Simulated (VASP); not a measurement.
# Interstitial F in a supercell of TiPt3, part 4 of 5

How easily does interstitial F form in TiPt3? The host is relaxed first, then a supercell is run with and without the defect. The start is a cell from a database of measured crystal structures.

VASP 6.6.1, plane waves and PAW; the level of theory is named at each step.

Still holding for the runs below: The k-mesh is coarse for a metal.

So far. Step 6 (Going on with the relaxation): The start already met the threshold, so nothing moved. Step 6 (Going on with the relaxation): Energy at zero smearing: -6.96479 eV.

The database entry behind the starting cell is an old determination (1943), so it need not match the best structure at ambient conditions.

## 7. Reference Ti

This step: PBEsol; plane waves and PAW (Ti) (VASP 6.6.1).

System of this step: Ti. The structure is hexagonal, space group P6_3/mmc (No. 194). The conventional cell has a = 2.950 Å, b = 2.950 Å, c = 4.685 Å, α = 90.00°, β = 90.00°, γ = 120.00°. Ti has 12 Ti at 2.90 to 2.95 Å nearest.

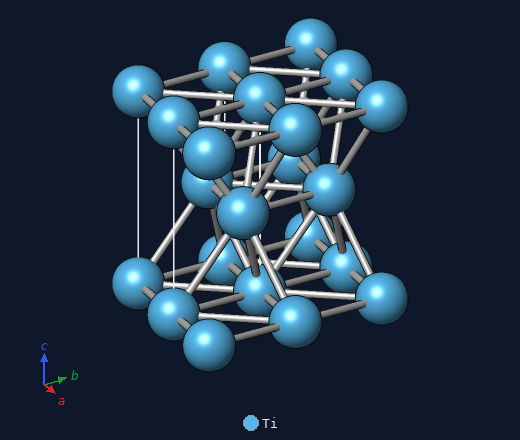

The cell of this step (titanium blue). 2×2×1 cells are drawn. Some periodic images of atoms are drawn too.

Ti is not exchanged here; its energy serves the host's formation enthalpy.

The input, INCAR:

```
SYSTEM = Ti
PREC = Normal
ENCUT = 400
EDIFF = 1E-05
NELM = 120
ISMEAR = 1
SIGMA = 0.1
LREAL = Auto
ALGO = Fast
GGA = PS
NBANDS = 10
LASPH = .TRUE.
LORBIT = 11
LWAVE = .FALSE.
LCHARG = .FALSE.
KPAR = 4
IBRION = 2
NSW = 25
ISIF = 3
EDIFFG = -0.02
POTIM = 0.4
```

The input, POSCAR:

```
Ti
1.0
    2.9500000000      0.0000000000      0.0000000000
   -1.4750000000      2.5547749412      0.0000000000
    0.0000000000      0.0000000000      4.6846000000
Ti
2
Direct
    0.0000000000      0.0000000000      0.0000000000
    0.3333333333      0.6666666667      0.5000000000
```

The input, KPOINTS:

```
Automatic mesh
0
Gamma
10 10 6
0 0 0
```

The projector-augmented-wave data sets are Ti (PBE family, release 64).

Launch:

```console
$ mpirun -np 4 vasp_std
```

Log:

```text
[banner, memory and clock lines left out]
running    4 mpi-ranks, on    1 nodes
 distrk:  each k-point on    1 cores,    4 groups
 distr:  one band on    1 cores,    1 groups

 POSCAR found type information on POSCAR Ti
 POSCAR found :  1 types and       2 ions
 [... a notice as in an earlier step ...]

 [... a notice as in an earlier step ...]

 LDA part: xc-table for (Slater+PW92), standard interpolation
 POSCAR, INCAR and KPOINTS ok, starting setup
 FFT: planning ... GRIDC
 FFT: planning ... GRID_SOFT
 FFT: planning ... GRID
 WAVECAR not read
 entering main loop
       N       E                     dE             d eps       ncg     rms          rms(c)
DAV:   1     0.822469408788E+01    0.82247E+01   -0.27554E+03  1120   0.572E+02
DAV:   2    -0.179236527478E+02   -0.26148E+02   -0.25182E+02  1128   0.102E+02
DAV:   3    -0.189558339827E+02   -0.10322E+01   -0.10062E+01  1578   0.223E+01
DAV:   4    -0.189678894576E+02   -0.12055E-01   -0.12034E-01  1366   0.212E+00
DAV:   5    -0.189679335942E+02   -0.44137E-04   -0.44134E-04  1354   0.110E-01    0.157E+01
RMM:   6    -0.167390520672E+02    0.22289E+01   -0.42071E+00  1120   0.195E+01    0.398E+00
RMM:   7    -0.165019627938E+02    0.23709E+00   -0.20326E+00  1121   0.911E+00    0.120E+00
RMM:   8    -0.165078074961E+02   -0.58447E-02   -0.29341E-01  1120   0.548E+00    0.743E-01
RMM:   9    -0.165130939931E+02   -0.52865E-02   -0.11791E-01  1121   0.216E+00    0.501E-01
RMM:  10    -0.165106708552E+02    0.24231E-02   -0.32105E-02  1120   0.181E+00    0.822E-02
RMM:  11    -0.165110457687E+02   -0.37491E-03   -0.47992E-03  1127   0.296E-01    0.260E-02
RMM:  12    -0.165110531353E+02   -0.73666E-05   -0.28628E-04  1103   0.978E-02    0.382E-02
RMM:  13    -0.165110517968E+02    0.13385E-05   -0.52260E-05   991   0.498E-02
   1 F= -.16511052E+02 E0= -.16510438E+02  d E =-.165111E+02
 curvature:   0.00 expect dE= 0.000E+00 dE for cont linesearch  0.000E+00
 trial: gam= 0.00000 g(F)=  0.647E-48 g(S)=  0.149E+00 ort = 0.000E+00 (trialstep = 0.100E+01)
 search vector abs. value=  0.149E+00
 bond charge predicted
       N       E                     dE             d eps       ncg     rms          rms(c)
DAV:   1    -0.165967221346E+02   -0.85669E-01   -0.37439E+00  1120   0.197E+01    0.308E+00
RMM:   2    -0.165594143362E+02    0.37308E-01   -0.55572E-02  1120   0.214E+00    0.121E+00
RMM:   3    -0.165534576157E+02    0.59567E-02   -0.26919E-02  1120   0.934E-01    0.187E-01
RMM:   4    -0.165533776934E+02    0.79922E-04   -0.38367E-03  1120   0.624E-01    0.243E-01
RMM:   5    -0.165543259190E+02   -0.94823E-03   -0.41332E-03  1139   0.444E-01    0.392E-01
RMM:   6    -0.165535032760E+02    0.82264E-03   -0.28513E-03  1120   0.575E-01    0.760E-02
RMM:   7    -0.165534977889E+02    0.54872E-05   -0.18293E-04  1113   0.801E-02    0.201E-02
RMM:   8    -0.165534997226E+02   -0.19338E-05   -0.16815E-05   784   0.315E-02
   2 F= -.16553500E+02 E0= -.16552918E+02  d E =-.424479E-01
[...]
3 F= -.16564106E+02 E0= -.16563425E+02  d E =-.530545E-01
[...]
4 F= -.16564100E+02 E0= -.16563417E+02  d E =-.530482E-01
[...]
5 F= -.16564361E+02 E0= -.16563749E+02  d E =-.260953E-03
 trial-energy change:   -0.000261  1 .order   -0.000253   -0.000298   -0.000207
 step:   3.0827(harm=  3.0827)  dis= 0.00000  next Energy=   -16.564590 (dE=-0.490E-03)
 bond charge predicted
       N       E                     dE             d eps       ncg     rms          rms(c)
DAV:   1    -0.165647593595E+02   -0.39255E-03   -0.26917E-02  1120   0.999E-01    0.631E-02
RMM:   2    -0.165646742596E+02    0.85100E-04   -0.10307E-04  1096   0.899E-02    0.335E-02
RMM:   3    -0.165646429382E+02    0.31321E-04   -0.36689E-05  1013   0.377E-02    0.273E-03
RMM:   4    -0.165646428970E+02    0.41235E-07   -0.34345E-06   661   0.117E-02
   6 F= -.16564643E+02 E0= -.16564219E+02  d E =-.542923E-03
 curvature:  -1.52 expect dE=-0.393E-05 dE for cont linesearch -0.309E-05
 trial: gam=-0.07686 g(F)=  0.825E-49 g(S)=  0.258E-05 ort = 0.253E-04 (trialstep = 0.137E+01)
 search vector abs. value=  0.554E-06
 reached required accuracy - stopping structural energy minimisation
```

Wall time 6.4 s (4 MPI ranks of Intel Xeon 6975P-C (Granite Rapids), shared host); peak memory 0.46 GiB.

Parts of OUTCAR (step 7):

```text
   k-points           NKPTS =     56   k-points in BZ     NKDIM =     56   number of bands    NBANDS=     10

   ENCUT  =  400.0 eV  29.40 Ry    5.42 a.u.   4.81  4.81  7.64*2*pi/ulx,y,z

   NELECT =       8.0000    total number of electrons

 E-fermi :   3.2217

 k-point     1 :       0.0000    0.0000    0.0000
  band No.  band energies     occupation
      1      -3.0231      2.00000
      2       0.4452      2.00000
      3       4.0098     -0.00000
      4       4.0098     -0.00000
      5       4.1846     -0.00000
      6       4.1879     -0.00000
      7       4.5576     -0.00000
    ...

  Total        0.0009102      0.0009102     -0.0114914      0.0000000      0.0000000      0.0000000
  in kB        0.0440524      0.0440524     -0.5561958      0.0000000      0.0000000      0.0000000
  external PRESSURE =      -0.1560303 kB  Pullay stress =       0.0000000 kB

 POSITION                                       TOTAL-FORCE (eV/Angst)
 -----------------------------------------------------------------------------------
      0.00000     -0.00000     -0.00000         0.000000      0.000000     -0.000000
     -0.00000      1.67283      2.27653        -0.000000     -0.000000      0.000000
 -----------------------------------------------------------------------------------
    total drift:                               -0.000000      0.000000     -0.000000

  FREE ENERGIE OF THE ION-ELECTRON SYSTEM (eV)
  ---------------------------------------------------
  free  energy   TOTEN  =       -16.5646428970 eV

  energy  without entropy=      -16.5633705271  energy(sigma->0) =      -16.56421877

[... 1 part as in an earlier step ...]

[... 15 further parts left out ...]
```

The run keeps the 24 symmetry operations of its start, so it cannot find a distortion of lower symmetry.

Relaxation path:

| step | energy less that of the first step (eV) | largest force (eV/Å) | pressure (GPa) | volume (Å³) |
| --- | --- | --- | --- | --- |
| 1 | 0.0000 | 0.0000 | -7.27 | 35.31 |
| 2 | -0.0424 | 0.0000 | 3.76 | 32.13 |
| 3 | -0.0531 | 0.0000 | 0.04 | 33.07 |
| 4 | -0.0530 | 0.0000 | -0.09 | 33.11 |
| 5 | -0.0533 | 0.0000 | -0.06 | 33.11 |
| 6 | -0.0536 | 0.0000 | -0.02 | 33.10 |

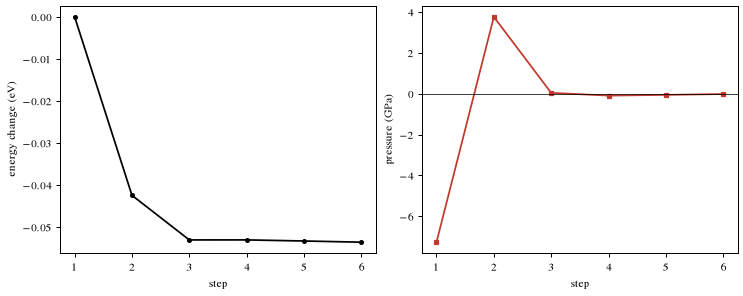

Energy and pressure along the relaxation.

| conventional cell, symmetrised | before | after | change |
| --- | --- | --- | --- |
| a (Å) | 2.950 | 2.897 | -1.8 % |
| b (Å) | 2.950 | 2.897 | -1.8 % |
| c (Å) | 4.685 | 4.553 | -2.8 % |
| volume (Å³/atom) | 17.65 | 16.55 | -6.2 % |

The relaxed structure:

```xyz
2
Lattice="2.8974 0.0000 0.0000 -1.4487 2.5092 0.0000 0.0000 0.0000 4.5531" Properties=species:S:1:pos:R:3 pbc="T T T"
Ti    0.0000    0.0000    0.0000
Ti    0.0000    1.6728    2.2765
```

Numbers from this step:

* electronic cycles: 36
* electrons: 8
* free energy (TOTEN): -16.56 eV
* energy at zero smearing: -16.56 eV
* Fermi energy: 3.222 eV

The run ended after 6 ionic steps, 0.054 eV below its first step, once forces and stress met EDIFFG = -0.02.

Energy at zero smearing: -16.56422 eV.

[end of part 4 of 5]

[Lines on the potential files, build, host, timing and source positions are cut from VASP's logs without a mark.]

[Logs are printed without paths, hosts, clocks, repeated set-up lines and the standing remarks that a program may print on its own settings, such as how far it seeks lower states.]

[Hosts, paths, dates, database ids (printed as entryN), source tags and the programs' standing remarks are cut or masked in the printed files.]

[Runs that stopped without an error message from VASP are left out.]

[In band tables of VASP the shares of atoms and orbitals are scaled to a sum of 1 inside the atoms' spheres.]
